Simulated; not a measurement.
**The substitutional impurity Sb_Ga in GaN (P6_3mc) at charge 0**

Wanted: the geometry of Sb_Ga at charge 0 in GaN (P6_3mc), and the states that it brings. We take a cell of 72 host atoms with 1 Ga taken out and 1 Sb put in.

Main program and level: unnamed code; plane-wave PAW DFT, r2SCAN; relaxation and single points of a defect supercell.

### 1. The starting structure

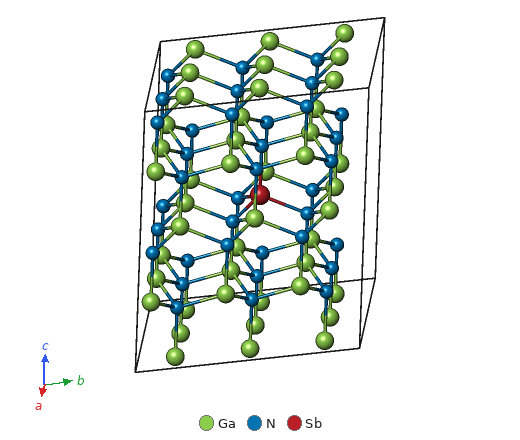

The starting structure, seen slightly off an axis (gallium green, nitrogen blue, antimony red). Some periodic images of atoms are drawn too.

The cell holds 72 atoms: 35 Ga, 36 N and 1 Sb. Its edges and angles: a = 9.550 Å, b = 9.550 Å, c = 10.368 Å, α = 90.0°, β = 90.0°, γ = 120.0°. It derives from GaN (space group P6_3mc). Nearest the centre at fractional (0.444, 0.556, 0.500): Sb34 at 0.00 Å, N11 at 1.95 Å, N43 at 1.95 Å, N35 at 1.95 Å, N40 at 1.95 Å, Ga9 at 3.18 Å, Ga13 at 3.18 Å, Ga41 at 3.18 Å.

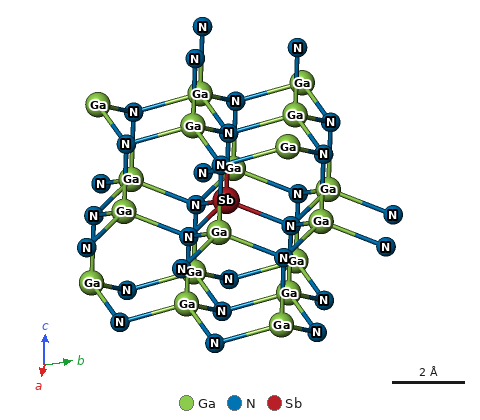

The atoms within 5 Å of the centre.

Structure file:

```xyz
72
Lattice="9.5498 0.0000 0.0000 -4.7749 8.2704 0.0000 0.0000 0.0000 10.3677" Properties=species:S:1:pos:R:3 pbc="T T T"
Ga    1.5916    0.9189    2.5873
Ga    0.0000    1.8379    5.1792
N     1.5916    0.9189    4.5405
N     0.0000    1.8379    1.9486
Ga    1.5916    0.9189    7.7711
Ga    0.0000    1.8379   10.3630
N     1.5916    0.9189    9.7243
N     0.0000    1.8379    7.1324
Ga    0.0000    3.6757    2.5873
Ga   -1.5916    4.5947    5.1792
N     0.0000    3.6757    4.5405
N    -1.5916    4.5947    1.9486
Ga    0.0000    3.6757    7.7711
Ga   -1.5916    4.5947   10.3630
N     0.0000    3.6757    9.7243
N    -1.5916    4.5947    7.1324
Ga   -1.5916    6.4325    2.5873
Ga   -3.1833    7.3515    5.1792
N    -1.5916    6.4325    4.5405
N    -3.1833    7.3515    1.9486
Ga   -1.5916    6.4325    7.7711
Ga   -3.1833    7.3515   10.3630
N    -1.5916    6.4325    9.7243
N    -3.1833    7.3515    7.1324
Ga    4.7749    0.9189    2.5873
Ga    3.1833    1.8379    5.1792
N     4.7749    0.9189    4.5405
N     3.1833    1.8379    1.9486
Ga    4.7749    0.9189    7.7711
Ga    3.1833    1.8379   10.3630
N     4.7749    0.9189    9.7243
N     3.1833    1.8379    7.1324
Ga    3.1833    3.6757    2.5873
Sb    1.5916    4.5947    5.1792
N     3.1833    3.6757    4.5405
N     1.5916    4.5947    1.9486
Ga    3.1833    3.6757    7.7711
Ga    1.5916    4.5947   10.3630
N     3.1833    3.6757    9.7243
N     1.5916    4.5947    7.1324
Ga    1.5916    6.4325    2.5873
Ga    0.0000    7.3515    5.1792
N     1.5916    6.4325    4.5405
N     0.0000    7.3515    1.9486
Ga    1.5916    6.4325    7.7711
Ga    0.0000    7.3515   10.3630
N     1.5916    6.4325    9.7243
N     0.0000    7.3515    7.1324
Ga    7.9582    0.9189    2.5873
Ga    6.3665    1.8379    5.1792
N     7.9582    0.9189    4.5405
N     6.3665    1.8379    1.9486
Ga    7.9582    0.9189    7.7711
Ga    6.3665    1.8379   10.3630
N     7.9582    0.9189    9.7243
N     6.3665    1.8379    7.1324
Ga    6.3665    3.6757    2.5873
Ga    4.7749    4.5947    5.1792
N     6.3665    3.6757    4.5405
N     4.7749    4.5947    1.9486
Ga    6.3665    3.6757    7.7711
Ga    4.7749    4.5947   10.3630
N     6.3665    3.6757    9.7243
N     4.7749    4.5947    7.1324
Ga    4.7749    6.4325    2.5873
Ga    3.1833    7.3515    5.1792
N     4.7749    6.4325    4.5405
N     3.1833    7.3515    1.9486
Ga    4.7749    6.4325    7.7711
Ga    3.1833    7.3515   10.3630
N     4.7749    6.4325    9.7243
N     3.1833    7.3515    7.1324
```

Known beforehand: the electronic dielectric constant, (5.83, 5.83, 6.02), and the static one, (10.10, 10.10, 11.19), computed on the host (DFPT, PBEsol, on the r2SCAN cell), and a cell off the functional's own equilibrium shifts the ionic part.

The cell's shortest repeat is 9.5 Å.

### 2. Geometry, r2SCAN

Random displacements of about 0.05 Å break the site symmetry at the start, so that the relaxation can reach a distorted minimum if there is one. Forces are taken at one point at (¼, ¼, ¼).

Input file q0.relax/input.yaml:

```yaml
crystal:
  lattice:
    - [3.18327254, 0.0, 0.0]
    - [-1.59163627, 2.75679489, 0.0]
    - [0.0, 0.0, 5.18383161]
  atoms:
    - { symbol: Ga, position: [0.66666667, 0.33333333, 0.49910624] }
    - { symbol: Ga, position: [0.33333333, 0.66666667, 0.99910624] }
    - { symbol: "N", position: [0.66666667, 0.33333333, 0.87589376] }
    - { symbol: "N", position: [0.33333333, 0.66666667, 0.37589376] }
  supercell: [3, 3, 2]
  defects: [{ substitution: { at: 33, symbol: Sb } }]
basis:
  ecutwfc: 500
  xc_grid: 2
hamiltonian:
  xc: r2scan
  pseudopotentials: { kind: paw, paw: { folder: soft_1 } }
kpoints:
  mp_grid: { grid: [1, 1, 1], shift: [0.25, 0.25, 0.25] }
scf:
  occupations: { method: fixed }
  max_iter: 60
output:
  forces: true
  charged_corrections: { epsilon: [5.83, 5.83, 6.02], static_epsilon: [10.1, 10.1, 11.19] }
relax:
  f_tol: 0.02
  max_steps: 80
  random_displacement: { amplitude: 0.05, seed: 9491 }
checkpoint:
  write: "../q0.relax.run"
  compress: false
  write_wavefunctions: true
  write_every: 100000
```

The run is started by

```bash
$ dft run input.yaml --threads 4 --pin off --max-ram 15073MiB --backend cpu --events-out ev --progress --plain --runs-dir out
```

Numbers of over 12 decimals in the logs are rounded to 6 here.

The log of the run:

```text
[... repeated set-up lines and file paths are left out, and long positions are rounded to six places ...]
Engine: dft, aarch64-unknown-linux-gnu
Pseudopotentials: kind: paw
Pseudopotential: Ga, paw, valence charge 13, recommended cutoff 500 eV (meta_gga), soft_1/Ga.paw
Pseudopotential: N, paw, valence charge 5, recommended cutoff 500 eV (meta_gga), soft_1/N.paw
Pseudopotential: Sb, paw, valence charge 15, recommended cutoff 500 eV (meta_gga), soft_1/Sb.paw
Functional definition: r2SCAN
  parameter k0 = 0.174
  parameter k1 = 0.065
  parameter a1 = 4.9479
  exchange = r2scan_x(k0 = k0, k1 = k1, a1 = a1)
  correlation = r2scan_c
Crystal: 72 atoms, lattice volume = 818.845 Å³
Basis set: ecut = 500 eV, 20899 PW (Γ), exchange–correlation on 144×144×160 points (8 copies of the dense FFT grid, shifted against one another)
Bands: 397, of which v1, the nominal top of the filled ones, is band 325 counted from 1 (324 counted from 0)
Symmetry: 1 space group operations
k-points: 1
Non-local potential: Ga, projectors of the file, l = 0: 2, l = 1: 2, l = 2: 3, l = 3: 1
Non-local potential: N, projectors of the file, l = 0: 2, l = 1: 2, l = 2: 1
Non-local potential: Sb, projectors of the file, l = 0: 2, l = 1: 2, l = 2: 2, l = 3: 1
PAW form: soft (Blöchl's): semilocal exchange-correlation on the pseudo side does not see the compensation charge
PAW frozen core: Ga, regenerated for the run's functional (the file was generated under x = pbe(κ = 0.804, μ = 0.219515), c = pbe(β = 0.066725))
PAW frozen core: N, regenerated for the run's functional (the file was generated under x = pbe(κ = 0.804, μ = 0.219515), c = pbe(β = 0.066725))
PAW frozen core: Sb, regenerated for the run's functional (the file was generated under x = pbe(κ = 0.804, μ = 0.219515), c = pbe(β = 0.066725))
PAW one-centre angular grid: Ga, 590 points (default); XC on 160 Gauss nodes
PAW one-centre angular grid: N, 302 points (default); XC on 160 Gauss nodes
PAW one-centre angular grid: Sb, 590 points (default); XC on 160 Gauss nodes
Initial density: superposition of atomic densities (chi_scale 0.1, normalization cell, long waves kept (reshape's long-wave potential 0.08 eV rms))
Initial wavefunctions: pseudopotential atomic-orbital guess
Functional: x = r2scan, c = r2scan; τ floored in thin density (d = 2e-4 eV/Å³)
SCF iter   1: F=—  HF=-153070.349986 eV  |F-HF|=—  |Δ(HF+E_count)|=         —  Δρ=1.16e-1  dr2=9.68e1  dr2_τ=1.06e1  ethr=3.10e-3  ⟨swp⟩=5.0  Hψ=1108  notcnv=0  defer=69
preconditioner: auto → Resta (q_TF=auto, 2.625 Å⁻¹)  ε∞=4.3  [insulator: Δε(μ)=0.733 eV  Ē_g=18.095 eV  n_scr=236 (ndim 8)  ℏωp=33.1 eV  f_vac=0.000  ε∞_Penn≈4.3]
SCF iter   2: F=—  HF=-153049.986218 eV  |F-HF|=—  |Δ(HF+E_count)|=    2.04e1  Δρ=5.13e-2  dr2=1.22e1  dr2_τ=1.43e0  ethr=3.10e-3  ⟨swp⟩=3.0  Hψ=762  notcnv=0  defer=69
SCF iter   3: F=—  HF=-153051.159104 eV  |F-HF|=—  |Δ(HF+E_count)|=    1.17e0  Δρ=1.86e-2  dr2=2.17e0  dr2_τ=1.44e-1  ethr=1.88e-3  ⟨swp⟩=2.0  Hψ=444  notcnv=0  defer=68
SCF iter   4: F=—  HF=-153051.079719 eV  |F-HF|=—  |Δ(HF+E_count)|=   7.94e-2  Δρ=5.24e-3  dr2=2.83e-1  dr2_τ=3.19e-2  ethr=3.34e-4  ⟨swp⟩=3.0  Hψ=437  notcnv=0  defer=70
SCF iter   5: F=—  HF=-153051.075962 eV  |F-HF|=—  |Δ(HF+E_count)|=   3.76e-3  Δρ=2.59e-3  dr2=3.98e-2  dr2_τ=3.49e-3  ethr=4.36e-5  ⟨swp⟩=3.0  Hψ=758  notcnv=0  defer=70
SCF iter   6: F=—  HF=-153051.085942 eV  |F-HF|=—  |Δ(HF+E_count)|=   9.98e-3  Δρ=7.05e-4  dr2=4.10e-3  dr2_τ=1.97e-4  ethr=6.12e-6  ⟨swp⟩=3.0  Hψ=654  notcnv=0  defer=70
SCF iter   7: F=—  HF=-153051.086441 eV  |F-HF|=—  |Δ(HF+E_count)|=   4.99e-4  Δρ=1.95e-4  dr2=3.52e-4  dr2_τ=3.43e-5  ethr=6.31e-7  ⟨swp⟩=2.0  Hψ=719  notcnv=0  defer=70
SCF iter   8: F=—  HF=-153051.086410 eV  |F-HF|=—  |Δ(HF+E_count)|=   3.12e-5  Δρ=5.93e-5  dr2=2.31e-5  dr2_τ=1.85e-6  ethr=5.42e-8  ⟨swp⟩=2.0  Hψ=650  notcnv=0  defer=70
SCF iter   9: F=-153051.086417 eV  HF=-153051.086422 eV  |F-HF|=4.76e-6  |Δ(HF+E_count)|=   1.23e-5  Δρ=2.49e-5  dr2=4.90e-6  dr2_τ=4.46e-7  ethr=1.54e-9  ⟨swp⟩=4.0  Hψ=1371  notcnv=0
SCF 1 converged in 9 iterations: F = -153051.086417 eV  dr2 = 4.90e-6
  greatest PAW one-centre occupation: 0.996 electrons in one spin orbital (limit 2), on the Sb atom at site 33 (counted from 0), in its partial waves of l = 2
relax step   1: F+E_penalty+E_count = -153051.08641707 eV  Δ(F+E_penalty+E_count) = +0.000e0 eV  max|allowed force component| = 4.928e0 eV/Å  Δτ_max = 0.0000 Å  (9 SCF iters, dr2 threshold 1.00e-5 eV, accepted)
[... the SCF cycles and remarks between the steps are left out from here to the last step ...]
relax step   2: F+E_penalty+E_count = -153053.93320064 eV  Δ(F+E_penalty+E_count) = -2.847e0 eV  max|allowed force component| = 2.977e0 eV/Å  Δτ_max = 0.1474 Å  (7 SCF iters, dr2 threshold 1.00e-4 eV, accepted)
relax step   3: F+E_penalty+E_count = -153055.16774622 eV  Δ(F+E_penalty+E_count) = -1.235e0 eV  max|allowed force component| = 1.077e0 eV/Å  Δτ_max = 0.1954 Å  (6 SCF iters, dr2 threshold 1.00e-4 eV, accepted)
relax step   4: F+E_penalty+E_count = -153055.31500309 eV  Δ(F+E_penalty+E_count) = -1.473e-1 eV  max|allowed force component| = 5.553e-1 eV/Å  Δτ_max = 0.2000 Å  (6 SCF iters, dr2 threshold 1.00e-4 eV, accepted)
relax step   5: F+E_penalty+E_count = -153055.34763274 eV  Δ(F+E_penalty+E_count) = -3.263e-2 eV  max|allowed force component| = 2.787e-1 eV/Å  Δτ_max = 0.0576 Å  (5 SCF iters, dr2 threshold 4.03e-5 eV, accepted)
relax step   6: F+E_penalty+E_count = -153055.36034813 eV  Δ(F+E_penalty+E_count) = -1.272e-2 eV  max|allowed force component| = 2.813e-1 eV/Å  Δτ_max = 0.0741 Å  (6 SCF iters, dr2 threshold 1.96e-5 eV, accepted)
relax step   7: F+E_penalty+E_count = -153055.37423588 eV  Δ(F+E_penalty+E_count) = -1.389e-2 eV  max|allowed force component| = 2.620e-1 eV/Å  Δτ_max = 0.0625 Å  (5 SCF iters, dr2 threshold 1.99e-5 eV, accepted)
relax step   8: F+E_penalty+E_count = -153055.40787359 eV  Δ(F+E_penalty+E_count) = -3.364e-2 eV  max|allowed force component| = 3.059e-1 eV/Å  Δτ_max = 0.1953 Å  (6 SCF iters, dr2 threshold 5.96e-5 eV, accepted)
relax step   9: F+E_penalty+E_count = -153055.42082377 eV  Δ(F+E_penalty+E_count) = -1.295e-2 eV  max|allowed force component| = 1.639e-1 eV/Å  Δτ_max = 0.0311 Å  (4 SCF iters, dr2 threshold 8.12e-5 eV, accepted)
relax step  10: F+E_penalty+E_count = -153055.43108014 eV  Δ(F+E_penalty+E_count) = -1.026e-2 eV  max|allowed force component| = 3.222e-2 eV/Å  Δτ_max = 0.0495 Å  (6 SCF iters, dr2 threshold 7.71e-6 eV, accepted)
SCF iter   1: F=—  HF=-153055.428793 eV  |F-HF|=—  |Δ(HF+E_count)|=         —  Δρ=8.74e-4  dr2=2.19e-3  dr2_τ=6.80e-3  ethr=3.64e-6  ⟨swp⟩=5.0  Hψ=898  notcnv=0  defer=70
SCF iter   2: F=—  HF=-153055.430635 eV  |F-HF|=—  |Δ(HF+E_count)|=   1.84e-3  Δρ=4.59e-4  dr2=5.89e-4  dr2_τ=9.53e-6  ethr=3.37e-7  ⟨swp⟩=2.0  Hψ=756  notcnv=0  defer=70
SCF iter   3: F=—  HF=-153055.430687 eV  |F-HF|=—  |Δ(HF+E_count)|=   5.18e-5  Δρ=6.65e-5  dr2=3.28e-5  dr2_τ=3.94e-6  ethr=9.06e-8  ⟨swp⟩=2.0  Hψ=647  notcnv=0  defer=64
SCF iter   4: F=—  HF=-153055.431199 eV  |F-HF|=—  |Δ(HF+E_count)|=   5.12e-4  Δρ=3.54e-5  dr2=8.99e-6  dr2_τ=1.45e-6  ethr=5.05e-9  ⟨swp⟩=2.0  Hψ=653  notcnv=0  defer=64
SCF iter   5: F=—  HF=-153055.431199 eV  |F-HF|=—  |Δ(HF+E_count)|=   6.43e-7  Δρ=1.04e-5  dr2=7.77e-7  dr2_τ=5.10e-8  ethr=1.38e-9  ⟨swp⟩=2.0  Hψ=653  notcnv=0  defer=64
SCF iter   6: F=-153055.431199 eV  HF=-153055.431199 eV  |F-HF|=3.22e-8  |Δ(HF+E_count)|=   2.20e-7  Δρ=3.11e-6  dr2=6.80e-8  dr2_τ=9.25e-9  ethr=1.54e-11  ⟨swp⟩=3.0  Hψ=1488  notcnv=0
SCF 11 converged in 6 iterations: F = -153055.431199 eV  dr2 = 6.80e-8
relax step  11: F+E_penalty+E_count = -153055.43119891 eV  Δ(F+E_penalty+E_count) = -1.188e-4 eV  max|allowed force component| = 1.691e-2 eV/Å  Δτ_max = 0.0049 Å  (6 SCF iters, accepted)
NSCF: frozen V_eff on 1 k-points
the band table was solved once a step of the walk had ended and its energy, with any forces and stress, was formed, with the checks that follow a solve (1536 applications of the Hamiltonian). They found nothing against the state; [...]
iter 1 solved again at ethr=1.05e-11 eV; its pass at ethr=3.10e-3 eV (dr2=6.82e-8 eV) is discarded
SCF iter   1: F=—  HF=-153055.431199 eV  |F-HF|=—  |Δ(HF+E_count)|=         —  Δρ=3.11e-6  dr2=6.80e-8  dr2_τ=9.25e-9  ethr=1.05e-11  ⟨swp⟩=1.0  Hψ=1103  notcnv=0
SCF iter   2: F=-153055.431199 eV  HF=-153055.431199 eV  |F-HF|=1.26e-8  |Δ(HF+E_count)|=   4.07e-9  Δρ=1.42e-6  dr2=1.22e-8  dr2_τ=1.56e-9  ethr=1.05e-11  ⟨swp⟩=4.0  Hψ=1344  notcnv=0
SCF 12 converged in 2 iterations: F = -153055.431199 eV  dr2 = 1.22e-8
NSCF: frozen V_eff on 1 k-points
the band table was solved once a step of the walk had ended and its energy, with any forces and stress, was formed, with the checks that follow a solve (1113 applications of the Hamiltonian). They found nothing against the state; [...]
SCF converged after 2 iterations
Free energy (F): -153055.431199 eV
Harris-Foulkes:  -153055.431199 eV  (|F-HF|=1.26e-8)
Internal energy: -153055.431199 eV  (E = F + TS)
E sigma→0 (E₀):  -153055.431199 eV
Fermi energy:    11.177789 eV
--- Per-component energies (eV) ---
  E_band       = -552.514981
  E_kinetic    = 8724.871092
  E_local      = -50969.654690  (includes V_loc(G=0)·N_el)
  E_nonlocal   = -1428.372212
  E_hartree    = 32073.703167
  E_xc         = -4211.942751
  E_vxc        = -5089.562748  (∫ρ·V_xc dr)
  E_paw        = -79647.199338  (= ΣΔE_a)
  E_vpaw       = -16215.028064  (= ΣTr[D̂ρ^β])
  E_aug_tail   = 0.000940  (compensation charges beyond the density's cutoff)
  E_vtau       = 277.824904  (kinetic-family band-sum trace: ∫τ·v_τ [+ j·A + Jᵃ·Aᵃ] dr)
  E_ewald      = -57573.421844
  E_core_change = -23.415563  (= ΣΔE_core)
  E_smearing   = -0.000000  (= −TS)
  E_closure    = 0.000000  (closes the sum)
  Σ components = -153055.431199   (vs F -153055.431199, Δ=0.00e0)
--- Forces (eV/Å), atoms counted from 1 ---
  atom   1  Ga    -0.00288975    -0.00403409     0.00093639
  atom   2  Ga    -0.00052411     0.00229839    -0.00617111
  [... 6 atoms left out ...]
  atom   9  Ga    -0.00931945    -0.01279128     0.00935466
  [... 1 atom left out ...]
  atom  11  N     -0.00362266     0.00882032    -0.00394195
  [... 1 atom left out ...]
  atom  13  Ga     0.00694174    -0.00086441     0.00246791
  [... 19 atoms left out ...]
  atom  33  Ga    -0.00041517    -0.01146590     0.00307098
  atom  34  Sb     0.00183541    -0.00886723     0.00832111
  atom  35  N      0.00474475     0.00487225    -0.00313456
  [... 4 atoms left out ...]
  atom  40  N     -0.01691385    -0.00210958     0.00055647
  atom  41  Ga    -0.00328244     0.00766354     0.00296560
  [... 1 atom left out ...]
  atom  43  N     -0.00167361     0.00484704    -0.00557664
  [... 1 atom left out ...]
  atom  45  Ga     0.00186120    -0.00412105     0.00380624
  [... 27 atoms left out ...]
  max |Σ_I F_I| component: 2.44e-3 eV/Å
--- Band table (eV) ---
  k-point 0: bands = ["-19.2885", "-19.2847", "-19.2165", "-19.2089", [... 389 left out ...] "18.8807", "18.9256", "19.0107", "19.0865"]
--- Relaxed structure (11 steps of the walk, 11 accepted, 0 SCFs on fresh bases) ---
  F+E_penalty+E_count = -153055.43119891 eV   max|allowed force component| = 1.691e-2 eV/Å
  atoms:
    - { symbol: Ga, position: [0.221633, 0.109866, 0.249368] }
    - { symbol: Ga, position: [0.108577, 0.220224, 0.498484] }
    [... 6 atoms left out ...]
    - { symbol: Ga, position: [0.222416, 0.444218, 0.236210] }
    [... 1 atom left out ...]
    - { symbol: N, position: [0.211632, 0.439010, 0.424650] }
    [... 1 atom left out ...]
    - { symbol: Ga, position: [0.216076, 0.441081, 0.759781] }
    [... 19 atoms left out ...]
    - { symbol: Ga, position: [0.555577, 0.444172, 0.236446] }
    - { symbol: Sb, position: [0.443217, 0.554945, 0.506687] }
    - { symbol: N, position: [0.559437, 0.439534, 0.424876] }
    [... 4 atoms left out ...]
    - { symbol: N, position: [0.444362, 0.555192, 0.763172] }
    - { symbol: Ga, position: [0.555383, 0.777099, 0.236512] }
    [... 1 atom left out ...]
    - { symbol: N, position: [0.559505, 0.786739, 0.425072] }
    [... 1 atom left out ...]
    - { symbol: Ga, position: [0.558270, 0.783421, 0.759823] }
    [... 27 atoms left out ...]
```

It took 5.7 min on 4 threads of Arm Neoverse V1, shared host; peak memory 2.8 GiB; 22 min of CPU time.

The steps of the relaxation:

| step | energy less that of the first step (eV) | largest force component (eV/Å) |
| --- | --- | --- |
| 1 | 0.0000 | 4.9276 |
| 2 | -2.8468 | 2.9769 |
| 3 | -4.0813 | 1.0767 |
| 4 | -4.2286 | 0.5553 |
| 5 | -4.2612 | 0.2787 |
| 6 | -4.2739 | 0.2813 |
| 7 | -4.2878 | 0.2620 |
| 8 | -4.3215 | 0.3059 |
| 9 | -4.3344 | 0.1639 |
| 10 | -4.3447 | 0.0322 |
| 11 | -4.3448 | 0.0169 |

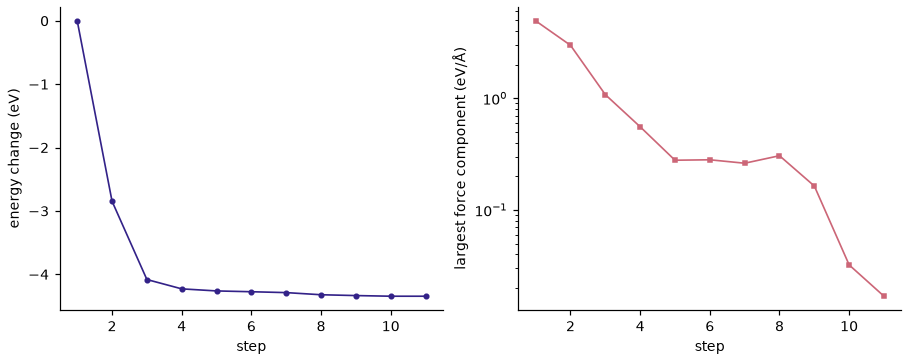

Energy and largest force along the relaxation.

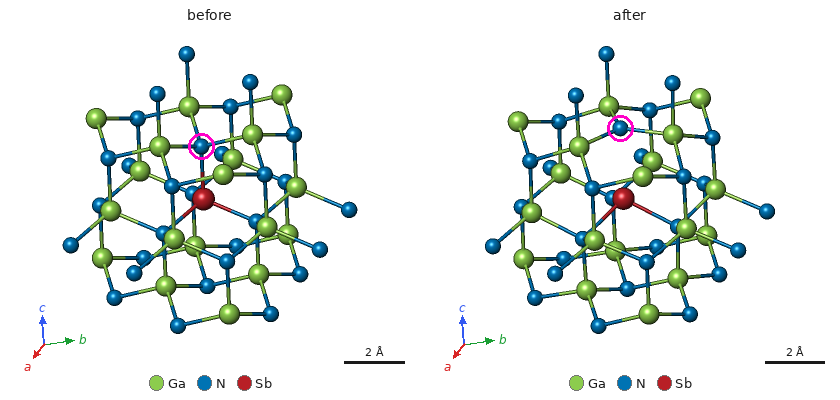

Before and after: the atoms that start within 5 Å of the centre. N40, which moves most, is ringed if it is among them.

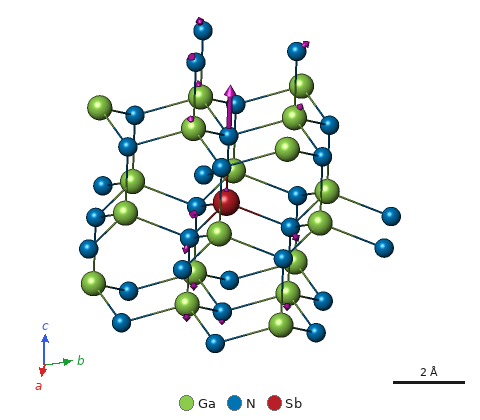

Displacements in the relaxation from the typed sites near the centre, exaggerated, the mean shift taken out; the longest in the cell stands for 0.78 Å.

The atoms that moved most (Å, from the sites as typed, ahead of the random displacement, the mean shift of all atoms taken out):

| atom | dx | dy | dz | length |
| --- | --- | --- | --- | --- |
| N40 | 0.004 | 0.000 | 0.780 | 0.780 |
| Ga38 | -0.005 | 0.002 | -0.230 | 0.231 |
| N11 | -0.072 | -0.042 | -0.138 | 0.161 |
| N35 | 0.063 | -0.038 | -0.136 | 0.154 |
| N43 | -0.002 | 0.077 | -0.134 | 0.154 |
| N15 | -0.098 | -0.051 | 0.097 | 0.147 |
| N47 | -0.007 | 0.110 | 0.097 | 0.147 |
| Ga9 | 0.006 | 0.001 | -0.138 | 0.139 |

The largest force component ends at 0.0169 eV/Å, within the tolerance of 0.02 eV/Å. The energy fell by 4.34 eV, counted from the randomly displaced start.

Neighbours of Sb34 at the end:

| atom | distance (Å) |
| --- | --- |
| N35 | 2.095 |
| N43 | 2.095 |
| N11 | 2.096 |
| N40 | 2.659 |
| Ga2 | 3.197 |
| Ga10 | 3.198 |
| Ga26 | 3.200 |
| Ga42 | 3.202 |
| Ga66 | 3.203 |
| Ga58 | 3.204 |
| Ga13 | 3.227 |
| Ga37 | 3.233 |
| Ga45 | 3.234 |

Among the bonds that opened: N40–Sb34 1.95 to 2.66 Å.

[end of part 1 of 2]

[Logs are printed without paths, hosts, clocks, repeated set-up lines and the standing remarks that a program may print on its own settings, such as how far it seeks lower states.]

[Hosts, paths, dates, database ids (printed as entryN), source tags and the programs' standing remarks are cut or masked in the printed files.]

[A defect's name tells the site on which it was built; relaxed atoms can leave that site.]

[For some hosts the program warned that the k-mesh of the response run may be too coarse for force constants and the static dielectric constant; such warnings are not shown here.]
